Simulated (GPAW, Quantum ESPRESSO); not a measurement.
# Near-edge structure at the O K edge of CdO (Monteponite, Fm-3m), part 3 of 4

Do two independent programs agree on the O K edge of CdO (Monteponite, Fm-3m)? The same cell and functional are run with XSpectra and with GPAW.

Quantum ESPRESSO 7.5 and GPAW 26.7.0; core-hole supercells, plane-wave PAW PBE.

So far. Step 8 (Spectrum with XCH, O atom 2 (Quantum ESPRESSO)): The total-energy difference is 537.49 eV. One term is added: -8.91 eV, since the hole is spin-paired here and a spin-polarised one costs that much less in the free atom (computed apart). The photon energy is then 528.58 eV. The functional leaves an error of a few eV in such absolute values.

### 9. Another broadening

Level of this step: X-ray absorption near-edge structure, plane-wave PAW PBE, one-electron final states by a Lanczos continued fraction (Quantum ESPRESSO).

The final state's lifetime shortens with energy, so measured features broaden above the edge; the saved Lanczos coefficients are redrawn with a width that grows.

The input, xspectra_plot.in:

```
&input_xspectra
   calculation='xanes_dipole', edge='K'
   prefix='x', outdir='tmp', xiabs=2, xe0=12.7004
   xonly_plot=.true., x_save_file='xanes.sav'
   xniter=3000, xcheck_conv=20, xerror=0.005
   xcoordcrys=.false., xepsilon(1)=1, xepsilon(2)=0, xepsilon(3)=0
/
&plot
   xnepoint=413, xemin=-10, xemax=45, terminator=.true., cut_occ_states=.true.
   gamma_mode='variable', gamma_energy(1)=4, gamma_energy(2)=25, gamma_value(1)=0.3, gamma_value(2)=2.5
/
&pseudos
   filecore='../O.wfc'
/
&cut_occ
   cut_desmooth=0.1, cut_stepl=0.05, cut_stepu=0.05, cut_ierror=1e-5
/
6 6 6 0 0 0
```

Started as:

```console
$ OMP_NUM_THREADS=1 xspectra.x -in xspectra_plot.in > xspectra_plot.out
```

Numbers of over 12 decimals in the logs are rounded to 6 here.

Log:

```text
     [... banner and references ...]
Reading input_file
     -------------------------------------------------------------------------

     calculation: xanes_dipole

     xonly_plot: TRUE
        => only the spectrum plot

     main plot parameters:
        cut_occ_states: TRUE
        gamma_mode:  variable
        -> first, constant up to point ( 4.00, 0.30) [eV]
        -> then, linear up to point (25.00, 2.50) [eV]
        -> finally, constant up to xemax
        xemin [eV]: -10.00
        xemax [eV]:  45.00
        xnepoint:  413
[...]
xemin [eV]: -10.00
        xemax [eV]:  45.00
        xnepoint:  413
        energy-dependent broadening parameter:
         -> first, constant up to point ( 4.00, 0.30) [eV]
         -> then, linear up to point (25.00, 2.50) [eV]
         -> finally, constant up to xemax
        Core level energy [eV]:  -543.1
         (from electron binding energy of neutral atoms in X-ray data booklet)

     Cross-section successfully written in xanes.dat

     -------------------------------------------------------------------------
                                END JOB XSpectra
     -------------------------------------------------------------------------
[key lines of the parts left out:]
Fermi level [eV]:  12.8810
```

The job ended after 6 s (1 MPI rank of Arm Neoverse V2, shared host; peak memory 0.04 GiB).

With a Lorentzian half width 0.3 eV up to 4 eV, rising linearly to 2.5 eV at 25 eV, the maxima are 2.0 eV (2.06), 2.7 eV (2.09), 4.3 eV (1.97), 5.6 eV (1.94), 9.8 eV (0.91) and 22.3 eV (1.33).

### 10. The field without a hole (GPAW)

The second program starts from its own ground state, on the same cell and functional.

The input, scf.py:

```python
import numpy as np
from ase import Atoms
from ase.parallel import parprint, paropen
from gpaw import GPAW, PW, FermiDirac, Mixer, MixerDif, setup_paths
from gpaw.test import gen
setup_paths.insert(0, '.')
gen('O', name='nch1s', xcname='PBE', corehole=(1, 0, 0), write_xml=True)
from gpaw.mpi import world
world.barrier()

atoms = Atoms('CdO',
    cell=[[0, 2.3495, 2.3495],
     [2.3495, 0, 2.3495],
     [2.3495, 2.3495, 0]],
    scaled_positions=[[0, 0, 0],
     [0.5, 0.5, 0.5]],
    pbc=True)
atoms.calc = calc = GPAW(legacy_gpaw=True, mode=PW(500), xc='PBE', setups={1: 'nch1s'},
    kpts={'size': (9, 9, 9), 'gamma': True}, occupations=FermiDirac(0.05),
    charge=0, mixer=Mixer(0.1, 5, 50), maxiter=150,
    convergence={'density': 0.0001}, txt='scf.txt')
energy = atoms.get_potential_energy() + calc.get_reference_energy()
ef = calc.get_fermi_level()
out = dict(energy=energy, fermi=ef, forces=atoms.get_forces().tolist())
parprint(f'all-electron energy {energy:.4f} eV, Fermi level {ef:.4f} eV')
ev = np.array([[calc.get_eigenvalues(k, s) for k in range(len(calc.get_ibz_k_points()))] for s in range(calc.get_number_of_spins())])
out['homo'], out['lumo'], out['counts'] = ev[ev < ef].max(), ev[ev > ef].min(), sorted(set((ev < ef).sum((0, 2)).tolist()))
out['filled'] = (ev[:, 0] < ef).sum(1).tolist()
import json
with paropen('out.json', 'w') as f:
    json.dump(out, f)
```

Started as:

```console
$ OMP_NUM_THREADS=1 mpirun -n 4 gpaw python scf.py
```

Log:

```text
Input parameters:
  convergence: {density: 0.0001}
  kpts: {gamma: True,
         size: (9, 9, 9)}
  maxiter: 150
  mixer: {backend: pulay,
          beta: 0.1,
          method: separate,
          nmaxold: 5,
          weight: 50}
  mode: {ecut: 500.0,
         name: pw}
  occupations: {fixmagmom: False,
                name: fermi-dirac,
                width: 0.05}
  setups: {1: nch1s}
  xc: PBE

Initialize ...

[...]
2s(2) :    -0.880545     1.081993
*s    :     0.119455
2p(4) :    -0.331818     0.878848
*p    :     0.668182
*d    :     0.000000
--------------------------------

Diagonalizing with gridspacing h=0.050

state   all-electron     PAW
-------------------------------
2s:      -0.880545    -0.881653
2p:      -0.331818    -0.335594
*d:                    0.049820
*f:                    0.077145
-------------------------------
all-electron energy -154221.6914 eV, Fermi level 6.5749 eV
[key lines of the parts left out:]
Converged after 11 iterations.
Dipole moment: (-0.000000, -0.000000, -0.000000) |e|*Ang
Free energy:     -7.721055
Fermi level: 6.57488
```

The mesh shows no gap, so the system is treated as a metal and the core electron is put at the Fermi level (neutral cell).

### 11. Spectrum without a core hole, O atom 2 (GPAW)

Without a hole the spectrum is the empty density of states of the right symmetry on the absorber, weighted by matrix elements. It needs only the small cell and serves as the baseline. The data set with a hole of occupation 0 only carries the core orbital.

The input, xas.py:

```python
import numpy as np
from ase import Atoms
from ase.parallel import parprint, paropen
from gpaw import GPAW, PW, FermiDirac, Mixer, MixerDif, setup_paths
from gpaw.test import gen
setup_paths.insert(0, '.')
gen('O', name='nch1s', xcname='PBE', corehole=(1, 0, 0), write_xml=True)
from gpaw.mpi import world
world.barrier()

atoms = Atoms('CdO',
    cell=[[0, 2.3495, 2.3495],
     [2.3495, 0, 2.3495],
     [2.3495, 2.3495, 0]],
    scaled_positions=[[0, 0, 0],
     [0.5, 0.5, 0.5]],
    pbc=True)
atoms.calc = calc = GPAW(legacy_gpaw=True, mode=PW(500), xc='PBE', setups={1: 'nch1s'},
    kpts={'size': (12, 12, 12), 'gamma': True}, occupations=FermiDirac(0.1),
    charge=0, mixer=Mixer(0.1, 5, 50), maxiter=150,
    convergence={'density': 0.0001}, txt='scf.txt')
energy = atoms.get_potential_energy() + calc.get_reference_energy()
ef = calc.get_fermi_level()
out = dict(energy=energy, fermi=ef, forces=atoms.get_forces().tolist())
parprint(f'all-electron energy {energy:.4f} eV, Fermi level {ef:.4f} eV')
ev = np.array([[calc.get_eigenvalues(k, s) for k in range(len(calc.get_ibz_k_points()))] for s in range(calc.get_number_of_spins())])
out['homo'], out['lumo'], out['counts'] = ev[ev < ef].max(), ev[ev > ef].min(), sorted(set((ev < ef).sum((0, 2)).tolist()))
out['filled'] = (ev[:, 0] < ef).sum(1).tolist()

from ase.units import Ha
from gpaw.xas import dipole_matrix_elements
nb = int(calc.get_number_of_electrons() / 2) + 19
top = nb
nscf = calc.fixed_density(kpts={'size': (8, 8, 8), 'gamma': True},
    convergence={'eigenstates': 1.0}, txt='nscf.txt')
nscf.diagonalize_full_hamiltonian(nbands=nb)
cell = atoms.cell.array
ops = [cell.T @ U.T @ np.linalg.inv(cell.T) for U in nscf.wfs.kd.symmetry.op_scc]
E = np.arange(-25, 34, 0.1)
fwhm = np.interp(E, [4, 25], [0.9, 3.5])
Y, X, zero, highest = 0, 0, 1e9, 1e9
for spin in range(nscf.get_number_of_spins()):
    wfs = nscf.wfs
    A = dipole_matrix_elements(wfs.setups[1])
    eps = np.zeros((wfs.kd.nibzkpts, nb))
    d = np.zeros((3, A.shape[1], wfs.kd.nibzkpts, nb), complex)
    for kpt in wfs.kpt_u:
        if kpt.s == spin and 1 in kpt.P_ani:
            eps[kpt.k] = kpt.eps_n * Ha
            d[:, :, kpt.k] = (kpt.weight * wfs.nspins / 2) ** 0.5 * np.inner(A, kpt.P_ani[1])
    world.sum(eps)
    world.sum(d)
    T = np.einsum('amkn,bmkn->abkn', d, d.conj()).real
    T = sum(np.einsum('ai,ijkn,bj->abkn', R, T, R) for R in ops) / len(ops)
    empty = eps > ef
    zero, highest = min(zero, eps[empty].min()), min(highest, eps[:, top - 1].min())
    lines = [(eps, T, empty)] if spin == 0 else lines + [(eps, T, empty)]
for eps, T, empty in lines:
    f = np.einsum('aakn->akn', T).reshape(3, -1)
    x = eps.ravel() - zero
    w = np.interp(x, E, fwhm) / 2.35482
    g = np.exp(-0.5 * ((E[:, None] - x) / w) ** 2) / (w * (2 * np.pi) ** 0.5)
    Y = Y + (f * empty.ravel()) @ g.T
    X = X + (f * ~empty.ravel()) @ g.T
out.update(E=E.round(2).tolist(), xas=Y.tolist(), xes=X.tolist(), zero=zero, valid=highest - zero, nk=len(eps), nb=nb)
for i in range(0, len(E), 10):
    parprint(f'{E[i]:7.2f}', *(f'{v:10.3e}' for v in Y[:, i]))
import json
with paropen('out.json', 'w') as f:
    json.dump(out, f)
```

Started as:

```console
$ OMP_NUM_THREADS=1 mpirun -n 4 gpaw python xas.py
```

Log:

```text
Input parameters:
  convergence: {density: 0.0001}
  kpts: {gamma: True,
         size: (12, 12, 12)}
  maxiter: 150
  mixer: {backend: pulay,
          beta: 0.1,
          method: separate,
          nmaxold: 5,
          weight: 50}
  mode: {ecut: 500.0,
         name: pw}
  occupations: {fixmagmom: False,
                name: fermi-dirac,
                width: 0.1}
  setups: {1: nch1s}
  xc: PBE

Initialize ...

[...]
*p    :     0.668182
*d    :     0.000000
--------------------------------

Diagonalizing with gridspacing h=0.050

state   all-electron     PAW
-------------------------------
2s:      -0.880545    -0.881653
2p:      -0.331818    -0.335594
*d:                    0.049820
*f:                    0.077145
-------------------------------
all-electron energy -154221.6875 eV, Fermi level 6.7183 eV
[...]
32.00  6.417e-05  6.417e-05  6.417e-05
  33.00  8.173e-05  8.173e-05  8.173e-05
[key lines of the parts left out:]
Converged after 11 iterations.
Dipole moment: (-0.000000, -0.000000, -0.000000) |e|*Ang
Free energy:     -7.718456
Fermi level: 6.71828
```

The O K spectrum, O atom 2, no core hole (energy from the lowest empty level; intensity scaled to a mean of 1 over the first 20 eV):

```tsv
E (eV)	intensity
-2.0	0.00
-0.5	0.05
1.0	0.26
2.5	0.81
4.0	1.99
5.5	1.63
7.0	2.37
8.5	2.14
10.0	0.86
11.5	1.16
13.0	0.70
14.5	0.34
16.0	0.27
17.5	0.25
19.0	0.33
20.5	0.47
22.0	0.83
23.5	1.49
25.0	1.76
26.5	1.35
28.0	0.80
29.5	0.48
31.0	0.58
```

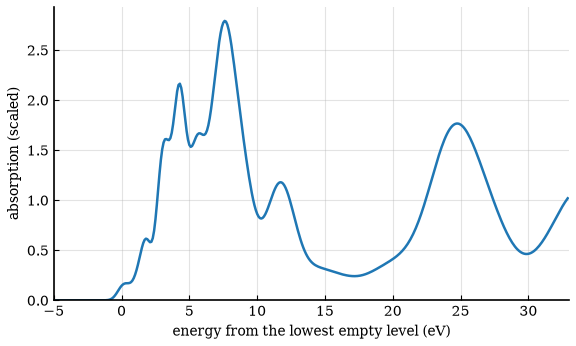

The O K edge, O atom 2, no core hole: main maxima at 4.3, 7.6 and 11.7 eV.

Main maxima below 24 eV (height): 4.3 eV (2.16), 7.6 eV (2.79) and 11.7 eV (1.18). 

The same matrix elements for filled bands give the O K emission of O atom 2 (ground-state approximation; energy from the lowest empty level, largest value 1):

```tsv
E (eV)	emission
-24.0	0.00
-22.5	0.00
-21.0	0.00
-19.5	0.00
-18.0	0.00
-16.5	0.00
-15.0	0.00
-13.5	0.00
-12.0	0.00
-10.5	0.00
-9.0	0.01
-7.5	0.18
-6.0	0.00
-4.5	0.56
-3.0	0.72
-1.5	0.89
0.0	0.01
1.5	0.00
3.0	0.00
```

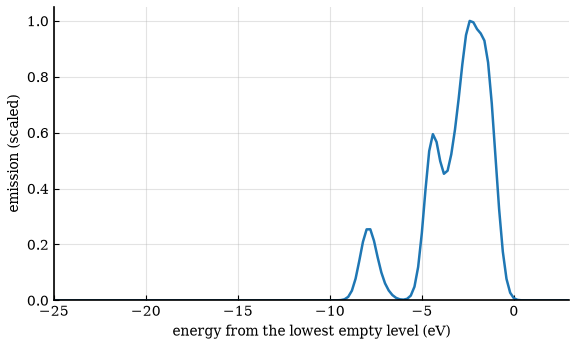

X-ray emission from the filled bands.

Emission maxima: -7.8 eV (0.25), -4.4 eV (0.59) and -2.4 eV (1.00).

### 12. Supercell without a hole, the energy reference (GPAW)

Total energies of two programs can't be mixed, so the cell and mesh of GPAW's hole run get a reference energy of their own.

Edit scf.py of step 10 so:

```diff
@@ -10,11 +10,21 @@
 
-atoms = Atoms('CdO',
-    cell=[[0, 2.3495, 2.3495],
-     [2.3495, 0, 2.3495],
-     [2.3495, 2.3495, 0]],
+atoms = Atoms('Cd6O6',
+    cell=[[2.3495, 4.699, 2.3495],
+     [4.699, -2.3495, -2.3495],
+     [-2.3495, 4.699, -2.3495]],
     scaled_positions=[[0, 0, 0],
-     [0.5, 0.5, 0.5]],
+     [0.5, 0.33333333, 0.16666667],
+     [0, 0.66666667, 0.33333333],
+     [0, 0.33333333, 0.66666667],
+     [0.5, 0.66666667, 0.83333333],
+     [0.5, 0, 0.5],
+     [0.75, 0, 0.75],
+     [0.25, 0.33333333, 0.91666667],
+     [0.75, 0.66666667, 0.08333333],
+     [0.75, 0.33333333, 0.41666667],
+     [0.25, 0.66666667, 0.58333333],
+     [0.25, 0, 0.25]],
     pbc=True)
-atoms.calc = calc = GPAW(legacy_gpaw=True, mode=PW(500), xc='PBE', setups={1: 'nch1s'},
-    kpts={'size': (9, 9, 9), 'gamma': True}, occupations=FermiDirac(0.05),
+atoms.calc = calc = GPAW(legacy_gpaw=True, mode=PW(500), xc='PBE', setups={6: 'nch1s'},
+    kpts={'size': (4, 4, 4), 'gamma': True}, occupations=FermiDirac(0.1),
     charge=0, mixer=Mixer(0.1, 5, 50), maxiter=150,
```

Started as:

```console
$ OMP_NUM_THREADS=1 mpirun -n 4 gpaw python scf.py
```

Log:

```text
Input parameters:
  convergence: {density: 0.0001}
  kpts: {gamma: True,
         size: (4, 4, 4)}
  maxiter: 150
  mixer: {backend: pulay,
          beta: 0.1,
          method: separate,
          nmaxold: 5,
          weight: 50}
  mode: {ecut: 500.0,
         name: pw}
  occupations: {fixmagmom: False,
                name: fermi-dirac,
                width: 0.1}
  setups: {6: nch1s}
  xc: PBE

Initialize ...

[...]
2s(2) :    -0.880545     1.081993
*s    :     0.119455
2p(4) :    -0.331818     0.878848
*p    :     0.668182
*d    :     0.000000
--------------------------------

Diagonalizing with gridspacing h=0.050

state   all-electron     PAW
-------------------------------
2s:      -0.880545    -0.881653
2p:      -0.331818    -0.335594
*d:                    0.049820
*f:                    0.077145
-------------------------------
all-electron energy -925330.1420 eV, Fermi level 6.7244 eV
[key lines of the parts left out:]
Converged after 14 iterations.
Dipole moment: (0.000007, -0.000033, 0.000007) |e|*Ang
Free energy:    -46.326248
Fermi level: 6.72442
```

Reference energy: -925330.142 eV with the cores included.

(Continued in part 4 of 4.)

[Banner, clock and machine lines of the logs are left out without a mark of their own.]

[Logs are printed without paths, hosts, clocks, repeated set-up lines and the standing remarks that a program may print on its own settings, such as how far it seeks lower states.]

[Hosts, paths, dates, database ids (printed as entryN), source tags and the programs' standing remarks are cut or masked in the printed files.]

[Lists of maxima count a maximum above −3 eV only where it reaches 4 % of the highest in the window and stands out from its surroundings by 2 % of it (1.5 % where it reaches 55 %); shoulders and weaker maxima are passed over, and of the rest the first, up to two pre-edge ones and the few strongest are named.]
